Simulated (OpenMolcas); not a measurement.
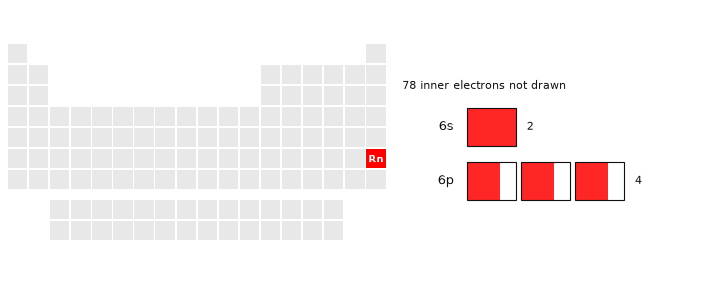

**Figure 1.** Left, the place of radon in the periodic table; right, the outer shells of the leading configuration of the lowest level: a box for each of the 2l + 1 orbitals, shaded by the share of the shell that is filled, with the electron count at the right.

# Rn²⁺: multiconfigurational calculation

System: Rn²⁺.
Method: state-averaged SS-CASPT2, IPEA shift 0.2, real shift 0.3 hartree, closed shells 5d 6s correlated, active space 4 electrons in the shell 6p, basis ANO-RCC-VQZP, DKH3 scalar Hamiltonian, spin-orbit coupling by RASSI with atomic mean-field integrals (OpenMolcas).

Input file:
```
&GATEWAY
Coord
1

Rn 0.0 0.0 0.0
Basis=ANO-RCC-VQZP
Group=XYZ
NoMove
AngMom=0.0 0.0 0.0
AMFI
&SEWARD
Relativistic=R03O02
&RASSCF
FileOrb=start.orb
Symmetry=1
Spin=3
nActEl=4 0 0
Inactive=21 19
Ras2=0 3
CIRoot=3 3 1
SDav=3
CIMx=300
Iter=120 100
PrWF=0.3
OrbListing=Nothing
MaxOrb=0
Atom
>>> COPY $Project.JobIph JOB001
&RASSCF
FileOrb=start.orb
Symmetry=1
Spin=1
nActEl=4 0 0
Inactive=21 19
Ras2=0 3
CIRoot=6 6 1
SDav=6
CIMx=300
Iter=120 100
PrWF=0.3
OrbListing=Nothing
MaxOrb=0
Atom
CIOnly
>>> COPY $Project.JobIph JOB002
&RASSI
NrOfJobIphs=2 3 6
1 2 3
1 2 3 4 5 6
IphNames
JOB001
JOB002
EJob
SpinOrbit
DIPRint=1.0
SOCoupling=1000.0
Subsets=2
MEES
Property=10
'ANGMOM' 1 'ANGMOM' 2 'ANGMOM' 3 'MLTPL  1' 1 'MLTPL  1' 2 'MLTPL  1' 3
'AMFI' 1 'AMFI' 2 'AMFI' 3 'MLTPL  2' 6
SOProperty=3
'ANGMOM' 1 'ANGMOM' 2 'ANGMOM' 3
>>> COPY JOB001 $Project.JobIph
&CASPT2
Multistate=3 1 2 3
Frozen=15 19
IPEA=0.2
Shift=0.3
MaxIter=60
WThr=0.0 0.3 0.05
PrWF=0.5
NoMix
>>> COPY JOB002 $Project.JobIph
&CASPT2
Multistate=6 1 2 3 4 5 6
Frozen=15 19
IPEA=0.2
Shift=0.3
MaxIter=60
WThr=0.0 0.3 0.05
PrWF=0.5
NoMix
```

The file start.orb holds starting orbitals from an earlier step. A driver script formed the levels outside the program, from RASSI's spin-orbit matrix and the CASPT2 energies (for multi-state variants, the effective Hamiltonian), averaged over the components of each term or state. The log and the time are those of the CASPT2 step.

Run as:
```bash
OMP_NUM_THREADS=1 MOLCAS_MEM=2252 MOLCAS_PROJECT=a pymolcas a.inp > a.log  # once for each step of the input, in one work folder
```

Log (extracts):
```
--- CASPT2 ---
Orbital specifications:
      -----------------------

      Symmetry species                           1   2
                                                ag  au
      Frozen orbitals                           15  19
      Inactive orbitals                          6   0
      Active orbitals                            0   3
      Secondary orbitals                        45  30
      Deleted orbitals                           0   0
      Number of basis functions                 66  52
Type of calculation                        MS-CASPT2
      Fock operator                              state-specific
      IPEA shift                                 0.20
      Real shift                                 0.30
      Imaginary shift                            0.00
      The input orbitals will be transformed to quasi-canonical
Reference energy:      -23565.4093425236
      E2 (Non-variational):      -0.5610069948
      Shift correction:          -0.0269501156
      E2 (Variational):          -0.5879571104
      Total energy:          -23565.9972996341
      Residual norm:              0.0000000774
      Reference weight:           0.91757
      Contributions to the CASPT2 correlation energy
      Active & Virtual Only:         -0.0398246547
      One Inactive Excited:          -0.1501797353
      Two Inactive Excited:          -0.3710026048
Reference energy:      -23565.4093425236
      E2 (Non-variational):      -0.5610069948
      Shift correction:          -0.0269501156
      E2 (Variational):          -0.5879571104
      Total energy:          -23565.9972996341
      Residual norm:              0.0000000774
      Reference weight:           0.91757
      Contributions to the CASPT2 correlation energy
      Active & Virtual Only:         -0.0398246547
      One Inactive Excited:          -0.1501797353
      Two Inactive Excited:          -0.3710026048
::    CASPT2 Root  1     Total energy: -23565.99729963
::    CASPT2 Root  2     Total energy: -23565.99729963
::    CASPT2 Root  3     Total energy: -23565.99729963
::    MS-CASPT2 Root  1     Total energy: -23565.99729963
::    MS-CASPT2 Root  2     Total energy: -23565.99729963
::    MS-CASPT2 Root  3     Total energy: -23565.99729963
--- CASPT2 ---
Orbital specifications:
      -----------------------

      Symmetry species                           1   2
                                                ag  au
      Frozen orbitals                           15  19
      Inactive orbitals                          6   0
      Active orbitals                            0   3
      Secondary orbitals                        45  30
      Deleted orbitals                           0   0
      Number of basis functions                 66  52
Type of calculation                        MS-CASPT2
      Fock operator                              state-specific
      IPEA shift                                 0.20
      Real shift                                 0.30
      Imaginary shift                            0.00
      The input orbitals will be transformed to quasi-canonical
Reference energy:      -23565.3566157697
      E2 (Non-variational):      -0.5706789767
      Shift correction:          -0.0283938157
      E2 (Variational):          -0.5990727924
      Total energy:          -23565.9556885622
      Residual norm:              0.0000000920
      Reference weight:           0.91354
      Contributions to the CASPT2 correlation energy
      Active & Virtual Only:         -0.0465252660
      One Inactive Excited:          -0.1523482599
      Two Inactive Excited:          -0.3718054509
Reference energy:      -23565.3566157697
      E2 (Non-variational):      -0.5711993643
      Shift correction:          -0.0285037142
      E2 (Variational):          -0.5997030785
      Total energy:          -23565.9563188482
      Residual norm:              0.0000000874
      Reference weight:           0.91323
      Contributions to the CASPT2 correlation energy
      Active & Virtual Only:         -0.0470051169
      One Inactive Excited:          -0.1524033137
      Two Inactive Excited:          -0.3717909338
::    CASPT2 Root  1     Total energy: -23565.95568856
::    CASPT2 Root  2     Total energy: -23565.95631885
::    CASPT2 Root  3     Total energy: -23565.95632045
::    CASPT2 Root  4     Total energy: -23565.95632316
::    CASPT2 Root  5     Total energy: -23565.95631833
::    CASPT2 Root  6     Total energy: -23565.88702470
::    MS-CASPT2 Root  1     Total energy: -23565.95640592
::    MS-CASPT2 Root  2     Total energy: -23565.95632679
::    MS-CASPT2 Root  3     Total energy: -23565.95631277
::    MS-CASPT2 Root  4     Total energy: -23565.95625350
::    MS-CASPT2 Root  5     Total energy: -23565.95573865
::    MS-CASPT2 Root  6     Total energy: -23565.88695642
```

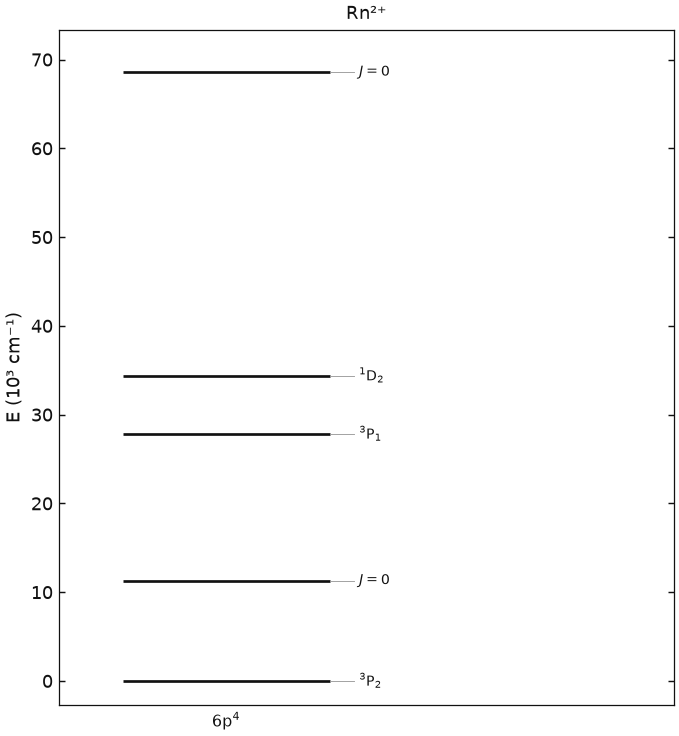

**Figure 2.** Level diagram of Rn²⁺. The lowest level is 6p⁴ ³P₂. The first excited level, 6p⁴ J = 0 (even, mixed, level 2), lies at 11,300 cm⁻¹. All levels drawn have even parity, so no electric dipole line joins them. The leading LS term holds 73 % of a level on average, 78 % of the ground level. The ground level has g = 1.390. Spin-orbit coupling puts the ground level 17,700 cm⁻¹ below the lowest spin-free term.

| Configuration | Level | E (cm⁻¹) | Landé g |
| --- | --- | --- | --- |
| 6p⁴ | ³P₂ | 0 | 1.390 |
| 6p⁴ | J = 0 (even, mixed) | 11,290 | – |
| 6p⁴ | ³P₁ | 27,830 | 1.501 |
| 6p⁴ | ¹D₂ | 34,380 | 1.111 |
| 6p⁴ | J = 0 (even, mixed) | 68,570 | – |

Key numbers:

```
                                 quantity                                                                 value
                                  outcome                                                             converged
                             lowest level                                                               6p⁴ ³P₂
                      first excited level                         6p⁴ J = 0 (even, mixed, level 2), 11,291 cm⁻¹
      energy of the lowest spin-free term                                                  −23565.99730 hartree
    energy of the lowest spin-orbit level                                                  −23566.07807 hartree
                CASPT2 correlation energy                                                       −0.5880 hartree
largest spread among components of a term                                                            139.3 cm⁻¹
                  lowest reference weight                                                                 0.911
                                 hardware  1 thread of Arm Neoverse V1, 24 GiB of memory available, shared host
                                wall time                                                                 4.4 s
```

Remarks:

The components of ¹D, which symmetry makes degenerate, are split by 139 cm⁻¹ in CASPT2. This is an artefact; the levels of such states rest on averages and are uncertain by about as much. The run is of multi-state type; this report uses its single-state energies. Limits: spin-orbit splittings of 6p ions too small; only configurations of the active space are included.
